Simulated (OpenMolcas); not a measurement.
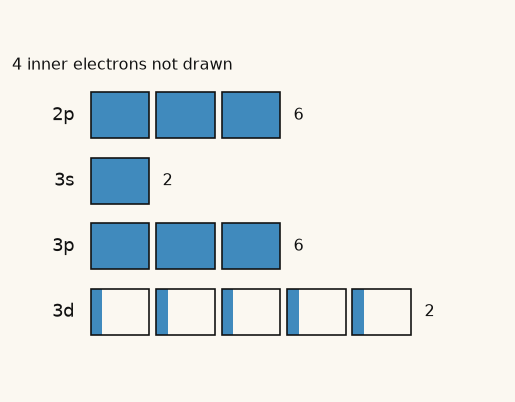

Fig. 1: The outer shells of the leading configuration of the lowest level: a box for each of the 2l + 1 orbitals, shaded by the share of the shell that is filled, with the electron count at the right.

## Run report: Cr⁴⁺, multiconfigurational calculation

System: Cr⁴⁺, among 6 point charges of −1.1 e at 1.66 Å, octahedron (Oh), whose field is part of the energies.
Method: state-averaged CASSCF, active space 2 electrons in the shell 3d, basis ANO-RCC-VDZP, DKH2 scalar Hamiltonian, spin-orbit coupling by RASSI with atomic mean-field integrals (OpenMolcas).

### Input file
```
&GATEWAY
Coord
1

Cr 0.0 0.0 0.0
Basis=ANO-RCC-VDZP
Group=XYZ
NoMove
AngMom=0.0 0.0 0.0
AMFI
XField
3 Angstrom 0
1.660000 0.000000 0.000000 -1.100000
0.000000 1.660000 0.000000 -1.100000
0.000000 0.000000 1.660000 -1.100000
&SEWARD
&RASSCF
FileOrb=start.orb
Symmetry=1
Spin=3
nActEl=2 0 0
Inactive=3 6
Ras2=5 0
CIRoot=10 10 1
SDav=10
CIMx=300
Iter=120 100
PrWF=0.3
OrbListing=Nothing
MaxOrb=0
>>> COPY $Project.JobIph JOB001
&RASSCF
FileOrb=start.orb
Symmetry=1
Spin=1
nActEl=2 0 0
Inactive=3 6
Ras2=5 0
CIRoot=15 15 1
SDav=15
CIMx=300
Iter=120 100
PrWF=0.3
OrbListing=Nothing
MaxOrb=0
>>> COPY $Project.JobIph JOB002
&RASSI
NrOfJobIphs=2 10 15
1 2 3 4 5 6 7 8 9 10
1 2 3 4 5 6 7 8 9 10 11 12 13 14 15
IphNames
JOB001
JOB002
EJob
SpinOrbit
DIPRint=1.0
SOCoupling=1000.0
Subsets=2
Property=9
'ANGMOM' 1 'ANGMOM' 2 'ANGMOM' 3 'MLTPL  1' 1 'MLTPL  1' 2 'MLTPL  1' 3
'AMFI' 1 'AMFI' 2 'AMFI' 3
SOProperty=3
'ANGMOM' 1 'ANGMOM' 2 'ANGMOM' 3
```

The file start.orb holds starting orbitals from an earlier step. A driver script formed the levels outside the program, from RASSI's spin-orbit matrix and the active-space energies, averaged over the components of each term or state.

Command:
```bash
OMP_NUM_THREADS=1 MOLCAS_MEM=1689 MOLCAS_PROJECT=a pymolcas a.inp > a.log  # once for each step of the input, in one work folder
```

### Output (extracts)
```
--- SEWARD ---
Basis set label: CR.ANO-RCC...5S4P2D1F.

      Electronic valence basis set:
      ------------------
      Associated Effective Charge  24.000000 au
      Associated Actual Charge     24.000000 au
      Nuclear Model: Point charge

      Shell  nPrim  nBasis  Cartesian Spherical Contaminant
         s      21       5        X
         p      15       4        X
         d      10       2                 X
         f       6       1                 X
                  Relativistic Douglas-Kroll-Hess integrals:
                    - DKH order of Hamiltonian: 2
                    - DKH order of Properties : 0
                  Atomic mean-field integrals
--- RASSCF ---
Wave function specifications:
      -----------------------------

      Number of closed shell electrons          18
      Number of electrons in active shells       2
      Max number of holes in RAS1 space          0
      Max nr of electrons in RAS3 space          0
      Number of inactive orbitals                9
      Number of active orbitals                  5
      Number of secondary orbitals              20
      Spin quantum number                      1.0
      State symmetry                             1
Orbital specifications:
      -----------------------

      Symmetry species                           1   2
                                                ag  au
      Frozen orbitals                            0   0
      Inactive orbitals                          3   6
      Active orbitals                            5   0
      RAS1 orbitals                              0   0
      RAS2 orbitals                              5   0
      RAS3 orbitals                              0   0
      Secondary orbitals                         7  13
      Deleted orbitals                           0   0
      Number of basis functions                 15  19
      Number of CSFs                            10
      Number of root(s) required                10
      Iter CI   SX   CI       RASSCF       Energy    max ROT     max BLB   max BLB  Level Ln srch  Step   QN
          iter iter root      energy       change     param      element    value   shift minimum  type update
 Nr of preliminary CI iterations:   1
      Total energies have been shifted. Add                -1000.00 au
        1   1    6    0   -53.95680421    0.00E+00  -2.98E-01*   5  11 2 -5.96E-01*  0.00   0.00    SX    NO
        2   1    5    0   -54.37731429   -4.21E-01* -3.40E-02    6  12 2  1.78E-01*  0.17   0.00    SX    NO
        3   1    5    0   -54.38938250   -1.21E-02* -2.06E-02    6  12 2 -2.29E-02*  0.11   0.00    SX    NO
        4   1    5    0   -54.39020571   -8.23E-04*  6.39E-03    6  12 2  1.17E-02*  0.13   0.00    SX    NO
        5   1    4    0   -54.39030554   -9.98E-05* -1.71E-03    6  12 2 -3.74E-03*  0.12   0.74    QN   YES
        6   1    3    0   -54.39031924   -1.37E-05*  1.61E-05    3  12 2  2.70E-05   0.12   1.01    QN   YES
        7   1    3    0   -54.39031924   -9.27E-10  -7.42E-07    3  10 1  4.04E-06   0.12   1.06    QN   YES
      Convergence after  7 iterations
        8   1    3    0   -54.39031924   -7.73E-12  -7.42E-07    3  10 1  2.90E-07   0.12   1.06    QN   YES
      Natural orbitals and occupation numbers for root  1
      sym 1:   0.122236   0.877764  -0.000000   0.877764   0.122236
      Natural orbitals and occupation numbers for root  2
      sym 1:   0.914476   0.085524   0.085524   0.914476   0.000000
      Natural orbitals and occupation numbers for root  3
      sym 1:   0.902454   0.902454  -0.000000   0.097546   0.097546
::    RASSCF root number  1 Total energy:  -1054.42883386
::    RASSCF root number  2 Total energy:  -1054.42883386
::    RASSCF root number  3 Total energy:  -1054.42883386
::    RASSCF root number  4 Total energy:  -1054.41244766
::    RASSCF root number  5 Total energy:  -1054.41244766
::    RASSCF root number  6 Total energy:  -1054.41244766
::    RASSCF root number  7 Total energy:  -1054.39260095
::    RASSCF root number  8 Total energy:  -1054.32891563
::    RASSCF root number  9 Total energy:  -1054.32891563
::    RASSCF root number 10 Total energy:  -1054.32891563
--- RASSCF ---
Wave function specifications:
      -----------------------------

      Number of closed shell electrons          18
      Number of electrons in active shells       2
      Max number of holes in RAS1 space          0
      Max nr of electrons in RAS3 space          0
      Number of inactive orbitals                9
      Number of active orbitals                  5
      Number of secondary orbitals              20
      Spin quantum number                      0.0
      State symmetry                             1
Orbital specifications:
      -----------------------

      Symmetry species                           1   2
                                                ag  au
      Frozen orbitals                            0   0
      Inactive orbitals                          3   6
      Active orbitals                            5   0
      RAS1 orbitals                              0   0
      RAS2 orbitals                              5   0
      RAS3 orbitals                              0   0
      Secondary orbitals                         7  13
      Deleted orbitals                           0   0
      Number of basis functions                 15  19
      Number of CSFs                            15
      Number of root(s) required                15
      Iter CI   SX   CI       RASSCF       Energy    max ROT     max BLB   max BLB  Level Ln srch  Step   QN
          iter iter root      energy       change     param      element    value   shift minimum  type update
 Nr of preliminary CI iterations:   1
      Total energies have been shifted. Add                -1000.00 au
        1   1    3    0   -54.30558922    0.00E+00  -1.75E-02    7  14 1 -8.62E-03*  0.12   0.00    SX    NO
        2   1    4    0   -54.30618809   -5.99E-04* -3.32E-03    6  10 2 -8.40E-03*  0.11   0.00    SX    NO
        3   1    4    0   -54.30622638   -3.83E-05*  1.45E-03    6  10 2  2.17E-03*  0.11   0.00    SX    NO
        4   1    4    0   -54.30623079   -4.42E-06* -4.79E-04    6  10 2 -8.37E-04*  0.11   0.00    SX    NO
        5   1    4    0   -54.30623133   -5.38E-07*  1.27E-04    6  10 2  2.87E-04*  0.11   0.74    QN   YES
        6   1    2    0   -54.30623141   -7.57E-08* -3.85E-07    3  10 1 -1.20E-06   0.11   1.00    QN   YES
        7   1    2    0   -54.30623141   -1.59E-12   4.35E-08    3  10 1 -1.90E-07   0.11   1.05    QN   YES
      Convergence after  7 iterations
        8   1    2    0   -54.30623141   -2.27E-12   4.35E-08    4  12 2  7.48E-09   0.11   1.05    QN   YES
      Natural orbitals and occupation numbers for root  1
      sym 1:   0.795010   0.651525   0.344853   0.206246   0.002365
      Natural orbitals and occupation numbers for root  2
      sym 1:   0.718323   0.282394   0.000120   0.678846   0.320317
      Natural orbitals and occupation numbers for root  3
      sym 1:   0.279626   0.720309   0.000001   0.723578   0.276486
::    RASSCF root number  1 Total energy:  -1054.35132319
::    RASSCF root number  2 Total energy:  -1054.35132319
::    RASSCF root number  3 Total energy:  -1054.35132319
::    RASSCF root number  4 Total energy:  -1054.34655277
::    RASSCF root number  5 Total energy:  -1054.34655277
::    RASSCF root number  6 Total energy:  -1054.30912838
::    RASSCF root number  7 Total energy:  -1054.30912838
::    RASSCF root number  8 Total energy:  -1054.30912838
::    RASSCF root number  9 Total energy:  -1054.29969742
::    RASSCF root number 10 Total energy:  -1054.29969742
::    RASSCF root number 11 Total energy:  -1054.29969742
::    RASSCF root number 12 Total energy:  -1054.29834782
::    RASSCF root number 13 Total energy:  -1054.29267578
::    RASSCF root number 14 Total energy:  -1054.29267578
::    RASSCF root number 15 Total energy:  -1054.13621922
--- RASSI ---
SPIN-FREE ENERGIES:
  (Shifted by EMIN (a.u.) =      -1054.4288338646)

 SF State       Relative EMIN(au)   Rel lowest level(eV)    D:o, cm**(-1)      L_eff

     1             0.0000000000        0.0000000000              0.0000         3.0
     2             0.0000000000        0.0000000000              0.0000         3.0
     3             0.0000000000        0.0000000000              0.0000         3.0
     4             0.0163862093        0.4458914702           3596.3572         3.0
     5             0.0163862093        0.4458914702           3596.3572         3.0
     6             0.0163862093        0.4458914702           3596.3572         3.0
     7             0.0362329131        0.9859477942           7952.2053         3.0
    11             0.0775106764        2.1091729535          17011.6271         2.2
    12             0.0775106764        2.1091729535          17011.6271         2.2
    13             0.0775106764        2.1091729535          17011.6271         2.2
    14             0.0822810959        2.2389826821          18058.6132         2.5
    15             0.0822810959        2.2389826821          18058.6132         2.5
    10             0.0999182346        2.7189136741          21929.5177         1.0
     8             0.0999182346        2.7189136741          21929.5177         1.0
     9             0.0999182346        2.7189136741          21929.5177         1.0
    16             0.1197054868        3.2573522378          26272.3176         3.9
    17             0.1197054868        3.2573522378          26272.3176         3.9
    18             0.1197054868        3.2573522378          26272.3176         3.9
    19             0.1291364415        3.5139815872          28342.1729         4.0
    20             0.1291364415        3.5139815872          28342.1729         4.0
    21             0.1291364415        3.5139815872          28342.1729         4.0
    22             0.1304860411        3.5507060652          28638.3758         4.0
    23             0.1361580836        3.7050502044          29883.2452         3.7
    24             0.1361580836        3.7050502044          29883.2452         3.7
    25             0.2926146487        7.9624502278          64221.4922         0.3
     Dipole printing threshold changed to   1.00000000E+00
Eigenvalues of complex Hamiltonian:
   -----------------------------------
  (Shifted by EMIN (a.u.) =      -1054.4288338646)

 SO State       Relative EMIN(au)   Rel lowest level(eV)    D:o, cm**(-1)     J-value

     1            -0.0015487371        0.0000000000              0.0000         1.9
     2            -0.0015487371        0.0000000000              0.0000         2.1
     3            -0.0012963589        0.0068675610             55.3906         2.1
     4            -0.0012963589        0.0068675610             55.3906         2.2
     5            -0.0012963589        0.0068675610             55.3906         2.2
     6             0.0009856663        0.0689646297            556.2373         2.4
     7             0.0009856663        0.0689646297            556.2373         3.0
     8             0.0009856663        0.0689646297            556.2373         3.0
     9             0.0022526370        0.1034406593            834.3052         3.2
    10             0.0156271094        0.4673785934           3769.6626         2.4
    11             0.0158451326        0.4733113068           3817.5131         2.4
    12             0.0158451326        0.4733113068           3817.5131         2.4
    13             0.0158451326        0.4733113068           3817.5131         2.5
    14             0.0168965728        0.5019224525           4048.2776         2.9
    15             0.0168965728        0.5019224526           4048.2776         2.4
    16             0.0168965728        0.5019224526           4048.2776         2.9
    17             0.0171008644        0.5074815100           4093.1144         3.1
    18             0.0171008644        0.5074815100           4093.1144         2.6
    19             0.0364355170        1.0336042097           8336.5802         2.6
    20             0.0364355170        1.0336042097           8336.5802         2.9
    21             0.0364355170        1.0336042097           8336.5802         2.6
    22             0.0774220460        2.1489044815          17332.0835         1.8
    23             0.0774220460        2.1489044815          17332.0835         1.9
    24             0.0774220460        2.1489044815          17332.0835         1.4
    25             0.0820792708        2.2756340243          18354.2262         2.2
    26             0.0820792708        2.2756340243          18354.2262         1.7
    27             0.0983311139        2.7178692040          21921.0935         0.1
    28             0.0991619302        2.7404768668          22103.4366         0.7
    29             0.0991619302        2.7404768668          22103.4366         0.7
    30             0.0991619302        2.7404768668          22103.4366         1.0
    31             0.1008408028        2.7861613182          22471.9065         1.8
    32             0.1008408028        2.7861613182          22471.9065         1.8
    33             0.1008408028        2.7861613182          22471.9065         1.0
    34             0.1009040062        2.7878811699          22485.7781         2.0
    35             0.1009040062        2.7878811699          22485.7781         1.0
    36             0.1197472808        3.3006327942          26621.3988         3.0
    37             0.1197472808        3.3006327942          26621.3988         2.9
    38             0.1197472808        3.3006327942          26621.3988         3.3
    39             0.1291558160        3.5566520775          28686.3336         1.6
    40             0.1291558160        3.5566520775          28686.3336         3.8
    41             0.1291558160        3.5566520775          28686.3336         3.8
Weights of the five most important spin-orbit-free states for each spin-orbit state.

 SO State  Total energy (au)           Spin-free states, spin, and weights
 -------------------------------------------------------------------------------------------------------
    1        -0.001549       3 1.0  0.5725    2 1.0  0.2551    1 1.0  0.1521    6 1.0  0.0100    4 1.0  0.0086
    2        -0.001549       1 1.0  0.5010    2 1.0  0.3980    3 1.0  0.0806    5 1.0  0.0121    4 1.0  0.0045
    3        -0.001296       2 1.0  0.3889    3 1.0  0.3664    1 1.0  0.2365    4 1.0  0.0035    5 1.0  0.0024
    4        -0.001296       2 1.0  0.4079    3 1.0  0.3126    1 1.0  0.2713    4 1.0  0.0030    5 1.0  0.0026
    5        -0.001296       1 1.0  0.4840    3 1.0  0.3128    2 1.0  0.1950    6 1.0  0.0038    5 1.0  0.0027
    6         0.000986       3 1.0  0.4883    2 1.0  0.4732    1 1.0  0.0297    4 1.0  0.0042    5 1.0  0.0041
    7         0.000986       3 1.0  0.4943    1 1.0  0.4737    2 1.0  0.0232    6 1.0  0.0043    5 1.0  0.0036
    8         0.000986       2 1.0  0.4948    1 1.0  0.4878    3 1.0  0.0086    6 1.0  0.0041    4 1.0  0.0036
    9         0.002253       3 1.0  0.3333    1 1.0  0.3333    2 1.0  0.3333   22 0.0  0.0001   10 1.0  0.0000
   10         0.015627       5 1.0  0.3333    4 1.0  0.3333    6 1.0  0.3333    7 1.0  0.0000    1 1.0  0.0000
   11         0.015845       6 1.0  0.4889    4 1.0  0.2894    5 1.0  0.2015    7 1.0  0.0115    1 1.0  0.0039
   12         0.015845       6 1.0  0.4892    5 1.0  0.2901    4 1.0  0.2005    7 1.0  0.0115    1 1.0  0.0039
```

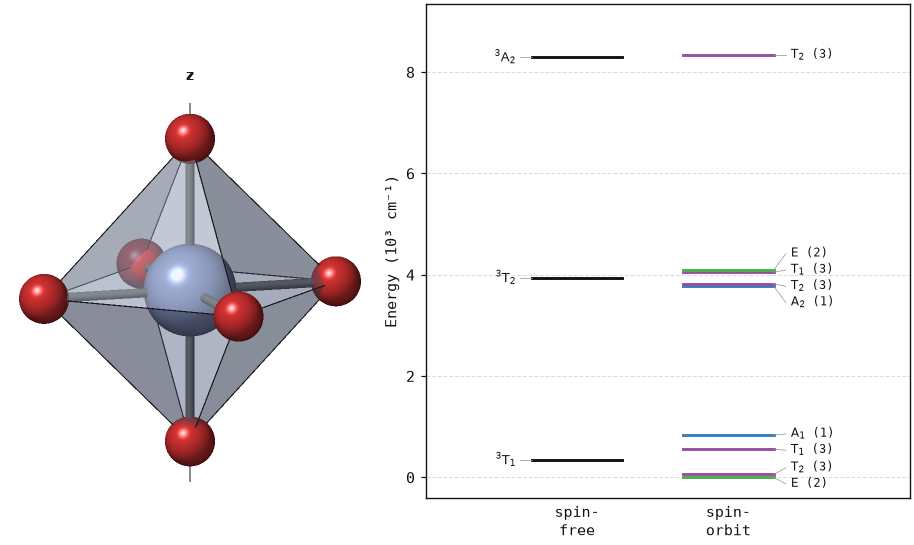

Fig. 2: Cr⁴⁺ (3d²) among 6 point charges of −1.1 e at 1.66 Å, arranged as: octahedron (Oh), with its levels. Labels give the representation in O, Td, D4 or D3 as the site allows (double group for half-integer spin) where it could be assigned and, in brackets, the degeneracy; spin-free states, where drawn, share the zero of the spin-orbit levels. The ground level is E, doubly degenerate, 100 % from states of spin multiplicity 3. Its principal g values are all close to zero. The next level lies at 55 cm⁻¹ (T₂). The lowest spin-free state is ³T₁, from the free-ion F term; of the same spin there follow at 3,600 cm⁻¹ (³T₂) and 7,950 cm⁻¹ (³A₂) above it. A ligand-field fit to the spin-free states gives |10Dq| = 4,450 cm⁻¹, B = 1,270 and C = 4,740 cm⁻¹ (rms misfit 70 cm⁻¹).

### Summary

- outcome: converged
- energy of the lowest spin-free term: −1054.42883 hartree
- energy of the lowest spin-orbit level: −1054.43038 hartree
- largest spread among components of a term: 0.0 cm⁻¹
- hardware: 1 thread of Intel Xeon (Sapphire Rapids), 10 GiB of memory available, shared host
- wall time: 5.4 s

### Notes

Without dynamic correlation the splittings between terms come out too large, often by 20 to 50 %. Limits: point charges lack covalency, field too small at true ligand charges.
